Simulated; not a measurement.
# C₂H₉AlO₂: a spread of methods and bases, part 2 of 2

Gaussian basis; the settings change from run to run. Earlier steps stand in the parts before.

## 7. RPBE/aug-pcseg-2

Options: unrestricted orbitals, atoms shaken by 0.08 Å, D3(BJ) with three-body dispersion, the search for lower states set to off.

in.yaml reads:

```yaml
crystal:
  periodic: [false, false, false]
  atoms:
    - {symbol: C, position_ang: [-1.480980, 1.483390, 0.210845]}
    - {symbol: Al, position_ang: [-0.256007, -0.164703, 0.062241]}
    - {symbol: C, position_ang: [1.424206, -0.492466, 1.359290]}
    - {symbol: O, position_ang: [-0.786704, -1.539474, -0.847668]}
    - {symbol: O, position_ang: [0.854383, -0.003797, -1.744510]}
    - {symbol: H, position_ang: [-0.906215, 2.286851, 0.508771]}
    - {symbol: H, position_ang: [-2.006774, 1.581176, -0.579909]}
    - {symbol: H, position_ang: [-2.092378, 1.148631, 1.078904]}
    - {symbol: H, position_ang: [0.832926, -0.674541, 2.174713]}
    - {symbol: H, position_ang: [1.889579, 0.442540, 1.361960]}
    - {symbol: H, position_ang: [2.089789, -1.163096, 1.032399]}
    - {symbol: H, position_ang: [-1.792329, -1.811148, -0.795984]}
    - {symbol: H, position_ang: [0.464426, -0.757559, -2.139324]}
    - {symbol: H, position_ang: [1.802305, -0.149381, -1.597045]}
basis:
  gaussian: {orbitals: aug-pcseg-2}
magnetization: {spin_polarized: true, initial_magnetization: 0}
hamiltonian: {xc: {name: RPBE}, dispersion: d3bjatm}
scf: {lower_state_search: off}
output: {forces: true}
```

Run with:

```bash
$ dft run in.yaml --threads 4 --pin off --events-out ev --progress --plain --max-ram 10444MiB
```

The program printed, cut to the lines that bear on the results:

```text
Functional definition: RPBE
  name "RPBE"
  cite "Hammer, Hansen & Nørskov, Phys. Rev. B 59, 7413 (1999) doi:10.1103/PhysRevB.59.7413"
  cite "Perdew, Burke & Ernzerhof, Phys. Rev. Lett. 77, 3865 (1996) doi:10.1103/PhysRevLett.77.3865"
[...]
1667 factors; their error is unknown
[...]
mean field -12915.38825574 eV, -474.6317640338 hartree, gradient 6.6e-6 eV, S^2 0.000000; 0 other end points of the search recorded, 0 dependent functions left out
[...]
reference -12915.38834237 eV, -474.6317672176 hartree; 25, 25 occupied and 416, 416 virtual orbitals, 1667 factors
Total energy: -12916.71199707 eV, -474.6804106306 hartree
Atom 0 at    -1.480980     1.483390     0.210845 Å, force     3.177862    -4.285713     5.633898 eV/Å
Atom 1 at    -0.256007    -0.164703     0.062241 Å, force     1.628740     1.110799     0.137258 eV/Å
[...]
Atom 6 at    -2.006774     1.581176    -0.579909 Å, force    -3.806812     0.963764    -5.630842 eV/Å
Atom 7 at    -2.092378     1.148631     1.078904 Å, force    -0.137749     0.421138    -0.270787 eV/Å
Atom 8 at     0.832926    -0.674541     2.174713 Å, force    -0.813157    -0.785026     2.804667 eV/Å
Atom 9 at     1.889579     0.442540     1.361960 Å, force     0.766741     1.906659     0.508370 eV/Å
Atom 10 at     2.089789    -1.163096     1.032399 Å, force     2.275192    -3.203851    -0.988251 eV/Å
Atom 11 at    -1.792329    -1.811148    -0.795984 Å, force     2.885360     0.690478    -0.181914 eV/Å
Atom 12 at     0.464426    -0.757559    -2.139324 Å, force    -0.768604    -1.931762    -0.828400 eV/Å
Atom 13 at     1.802305    -0.149381    -1.597045 Å, force    -0.094700    -0.169519    -0.102981 eV/Å
Dipole moment:     0.081085    -0.103518    -0.308022 e Å
Checks for a lower state left out: stability, starts, cluster_reference, orbital_swaps, neighbouring_geometries, increment
```

It took 7.5 s on 4 threads of Arm Neoverse V2, shared host; peak memory 1 GiB.

Largest force 7.759 eV/Å, dipole 1.61 D, ⟨S²⟩ 0.000.

## 8. wPBEh/6-31++G**

in.yaml reads:

```yaml
crystal:
  periodic: [false, false, false]
  atoms:
    - {symbol: C, position_ang: [-1.416206, 1.337214, 0.199922]}
    - {symbol: Al, position_ang: [-0.185047, -0.176284, 0.022124]}
    - {symbol: C, position_ang: [1.297361, -0.426522, 1.286017]}
    - {symbol: O, position_ang: [-0.802073, -1.629604, -0.739356]}
    - {symbol: O, position_ang: [0.823050, 0.056111, -1.711896]}
    - {symbol: H, position_ang: [-0.884248, 2.271459, 0.407793]}
    - {symbol: H, position_ang: [-2.014640, 1.496744, -0.702569]}
    - {symbol: H, position_ang: [-2.118904, 1.188842, 1.027415]}
    - {symbol: H, position_ang: [0.919228, -0.638601, 2.292078]}
    - {symbol: H, position_ang: [1.926872, 0.465762, 1.379310]}
    - {symbol: H, position_ang: [1.947870, -1.266310, 1.018342]}
    - {symbol: H, position_ang: [-1.723783, -1.876704, -0.731680]}
    - {symbol: H, position_ang: [0.442240, -0.764517, -2.079002]}
    - {symbol: H, position_ang: [1.775380, -0.066890, -1.639700]}
basis:
  gaussian: {orbitals: "6-31++G**"}
hamiltonian: {xc: {name: wPBEh}}
```

Launched as before.

The program printed, cut to the lines that bear on the results:

```text
Functional definition: wPBEh
  name "wPBEh"
  cite "Heyd, Scuseria & Ernzerhof, J. Chem. Phys. 118, 8207 (2003) doi:10.1063/1.1564060"
  cite "Krukau, Vydrov, Izmaylov & Scuseria, J. Chem. Phys. 125, 224106 (2006) doi:10.1063/1.2404663"
  cite "Heyd & Scuseria, J. Chem. Phys. 120, 7274 (2004) doi:10.1063/1.1668634"
  cite "Ernzerhof & Perdew, J. Chem. Phys. 109, 3313 (1998) doi:10.1063/1.476928"
  cite "Perdew, Burke & Ernzerhof, Phys. Rev. Lett. 77, 3865 (1996) doi:10.1103/PhysRevLett.77.3865"
  parent pbe
[...]
1544 factors; their error is unknown
164 factors; integrals over basis functions are off by at most 6.3e-7 eV
[...]
mean field -12905.43295505 eV, -474.2659134813 hartree, gradient 2.5e-5 eV, S^2 0.000000; 0 other end points of the search recorded, 0 dependent functions left out
reference -12905.43305013 eV, -474.2659169756 hartree; 25, 25 occupied and 128, 128 virtual orbitals, 1544 factors
Total energy: -12905.43305013 eV, -474.2659169756 hartree
```

Wall time 2.1 s (4 threads of Arm Neoverse V2, shared host); peak memory 0.31 GiB.

## 9. r2SCAN/def2-SVPD

This run has atoms shaken by 0.03 Å.

in.yaml reads:

```yaml
crystal:
  periodic: [false, false, false]
  atoms:
    - {symbol: C, position_ang: [-1.482897, 1.406201, 0.182904]}
    - {symbol: Al, position_ang: [-0.215300, -0.157871, 0.052013]}
    - {symbol: C, position_ang: [1.316544, -0.412391, 1.275378]}
    - {symbol: O, position_ang: [-0.832069, -1.653136, -0.759580]}
    - {symbol: O, position_ang: [0.807613, -0.024007, -1.663274]}
    - {symbol: H, position_ang: [-0.943833, 2.219414, 0.459001]}
    - {symbol: H, position_ang: [-2.027054, 1.577101, -0.668894]}
    - {symbol: H, position_ang: [-2.083910, 1.194867, 1.041756]}
    - {symbol: H, position_ang: [0.935972, -0.713072, 2.314375]}
    - {symbol: H, position_ang: [1.946583, 0.481573, 1.363988]}
    - {symbol: H, position_ang: [1.922121, -1.258480, 1.023355]}
    - {symbol: H, position_ang: [-1.733317, -1.888339, -0.666223]}
    - {symbol: H, position_ang: [0.500996, -0.696578, -2.115180]}
    - {symbol: H, position_ang: [1.835335, -0.074922, -1.686165]}
basis:
  gaussian: {orbitals: def2-SVPD}
hamiltonian: {xc: {name: r2SCAN}}
```

Launched as before.

The program printed:

```text
Functional definition: r2SCAN
  name "r2SCAN"
  cite "Furness, Kaplan, Ning, Perdew & Sun, J. Phys. Chem. Lett. 11, 8208 (2020) doi:10.1021/acs.jpclett.0c02405"
  cite "Furness, Kaplan, Ning, Perdew & Sun, J. Phys. Chem. Lett. 11, 9248 (2020) doi:10.1021/acs.jpclett.0c03077"
  parent r2scan
  parameter k0 = 0.174
  parameter k1 = 0.065
  parameter a1 = 4.9479
  exchange = r2scan_x(k0 = k0, k1 = k1, a1 = a1)
  correlation = r2scan_c
1513 factors; their error is unknown
mean field evaluation 1: about -12881.9644 eV, gradient 1.0e2 eV
mean field evaluation 2: about -12842.3098 eV, gradient 1.6e2 eV
mean field evaluation 4: about -12903.1092 eV, gradient 8.9e0 eV
mean field evaluation 8: about -12903.2890 eV, gradient 2.6e-1 eV
mean field evaluation 16: about -12903.2137 eV, gradient 2.9e-4 eV
mean field -12903.21371081 eV, -474.1843577599 hartree, gradient 7.8e-5 eV, S^2 0.000000; 0 other end points of the search recorded, 0 dependent functions left out
reference -12903.21373091 eV, -474.1843584986 hartree; 25, 25 occupied and 157, 157 virtual orbitals, 1513 factors
Total energy: -12903.21373091 eV, -474.1843584986 hartree
```

It took 3.8 s on 4 threads of Arm Neoverse V2, shared host; peak memory 0.26 GiB.

## 10. B3LYP/cc-pVTZ

Options: charge -1, multiplicity 2, restricted open-shell orbitals, atoms shaken by 0.15 Å.

in.yaml reads:

```yaml
crystal:
  periodic: [false, false, false]
  atoms:
    - {symbol: C, position_ang: [-1.392547, 1.391669, 0.128497]}
    - {symbol: Al, position_ang: [-0.371028, 0.137290, -0.022278]}
    - {symbol: C, position_ang: [1.318715, -0.547976, 1.218152]}
    - {symbol: O, position_ang: [-0.988537, -1.773149, -0.864484]}
    - {symbol: O, position_ang: [1.255266, 0.019494, -1.665801]}
    - {symbol: H, position_ang: [-0.714818, 2.302593, 0.400231]}
    - {symbol: H, position_ang: [-2.051561, 1.415910, -0.781749]}
    - {symbol: H, position_ang: [-2.180233, 1.344444, 1.420072]}
    - {symbol: H, position_ang: [1.035334, -0.596016, 2.349015]}
    - {symbol: H, position_ang: [1.906609, 0.525802, 1.382636]}
    - {symbol: H, position_ang: [1.859632, -1.570645, 1.105131]}
    - {symbol: H, position_ang: [-1.724024, -1.688866, -0.930353]}
    - {symbol: H, position_ang: [0.268932, -0.562158, -2.188135]}
    - {symbol: H, position_ang: [1.744838, -0.172807, -1.563244]}
basis:
  gaussian: {orbitals: cc-pVTZ}
total_charge: -1
magnetization: {spin_polarized: false, initial_magnetization: 1}
hamiltonian: {xc: {name: B3LYP}}
output: {forces: true}
```

Launched as before.

The program printed, cut to the lines that bear on the results:

```text
Functional definition: B3LYP
  name "B3LYP"
  cite "Stephens, Devlin, Chabalowski & Frisch, J. Phys. Chem. 98, 11623 (1994) doi:10.1021/j100096a001"
  cite "Becke, Phys. Rev. A 38, 3098 (1988) doi:10.1103/PhysRevA.38.3098"
  cite "Lee, Yang & Parr, Phys. Rev. B 37, 785 (1988) doi:10.1103/PhysRevB.37.785"
  cite "Vosko, Wilk & Nusair, Can. J. Phys. 58, 1200 (1980) doi:10.1139/p80-159"
[...]
1487 factors; their error is unknown
[...]
mean field -12893.39096613 eV, -473.8233785508 hartree, gradient 9.4e-6 eV, S^2 0.750000; 2 other end points of the search recorded, 0 dependent functions left out
[...]
reference -12893.39129099 eV, -473.8233904894 hartree; 26, 25 occupied and 254, 255 virtual orbitals, 1487 factors
Total energy: -12893.39129099 eV, -473.8233904894 hartree
Atom 0 at    -1.392547     1.391669     0.128497 Å, force    -5.942556     7.797275     3.015162 eV/Å
[...]
Atom 4 at     1.255266     0.019494    -1.665801 Å, force  -120.245581    46.798329   -25.482087 eV/Å
Atom 5 at    -0.714818     2.302593     0.400231 Å, force    -1.609076    -1.003968    -1.035829 eV/Å
Atom 6 at    -2.051561     1.415910    -0.781749 Å, force     0.363449     0.889989     1.095365 eV/Å
Atom 7 at    -2.180233     1.344444     1.420072 Å, force     1.000775     0.005765    -2.144879 eV/Å
Atom 8 at     1.035334    -0.596016     2.349015 Å, force    -0.177341    -0.227335    -1.476555 eV/Å
Atom 9 at     1.906609     0.525802     1.382636 Å, force    -0.240907    -2.902364    -1.010339 eV/Å
Atom 10 at     1.859632    -1.570645     1.105131 Å, force    -0.329132     2.190766    -0.458026 eV/Å
Atom 11 at    -1.724024    -1.688866    -0.930353 Å, force   -25.439450     2.664260    -2.575017 eV/Å
Atom 12 at     0.268932    -0.562158    -2.188135 Å, force     2.832724     0.984968     1.374746 eV/Å
Atom 13 at     1.744838    -0.172807    -1.563244 Å, force   116.762357   -47.593277    24.300666 eV/Å
Dipole moment:     0.287778     0.082669    -0.160682 e Å
```

Wall time 11 s (4 threads of Arm Neoverse V2, shared host); peak memory 1 GiB.

Largest force 131.523 eV/Å.

## 11. All runs side by side

| level | charge | multiplicity | geometry | functions | energy (eV) | time |
| --- | --- | --- | --- | --- | --- | --- |
| PBE0/6-31G | 0 | 1 | relaxed | 67 | -12901.643 | 0.85 s |
| B2PLYP/aug-cc-pVDZ | 0 | 1 | relaxed, point charge | 200 | -12906.172 | 15 s |
| wPBEh/ANO-RCC-VTZP | 0 | 1 | relaxed | 280 | -12924.469 | 14 s |
| HSE06/x2c-TZVPPall | 0 | 1 | shaken | 292 | -12915.643 | 22 s |
| wB97/6-31G | 0 | 1 | relaxed, point charge | 67 | -12910.110 | 1.6 s |
| RPBE/aug-pcseg-2 | 0 | 1 | shaken | 441 | -12916.712 | 7.5 s |
| wPBEh/6-31++G** | 0 | 1 | relaxed | 153 | -12905.433 | 2.1 s |
| r2SCAN/def2-SVPD | 0 | 1 | shaken | 182 | -12903.214 | 3.8 s |
| B3LYP/cc-pVTZ | -1 | 2 | shaken | 280 | -12893.391 | 11 s |

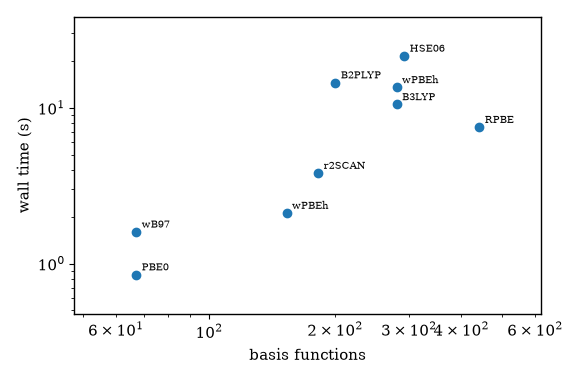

Wall time against the number of basis functions (shared host).

## 12. Results

What follows sums up all 2 parts.

```
                                         quantity                     value
                                             runs                         9
                                         quickest        PBE0/6-31G, 0.85 s
                                          slowest  HSE06/x2c-TZVPPall, 22 s
spread of total energies, same state and geometry                   22.8 eV
```

What this shows: HSE06/x2c-TZVPPall took 25 times as long as PBE0/6-31G. The jobs differ in tasks and options as well as level. Total energies at one charge and spin differ by 23 eV between levels, so only differences within one level mean anything. Some of these runs are scalar-relativistic and others not, which shifts the totals of all-electron atoms past neon by eV; core potentials, where a basis has them, take the core out of the total altogether. At the PBE0-D4/def2-TZVP geometry and in the same state, runs without warnings or point charges leave forces up to 0.16 eV/Å (wPBEh/ANO-RCC-VTZP), against 7.8 eV/Å where the atoms were moved.
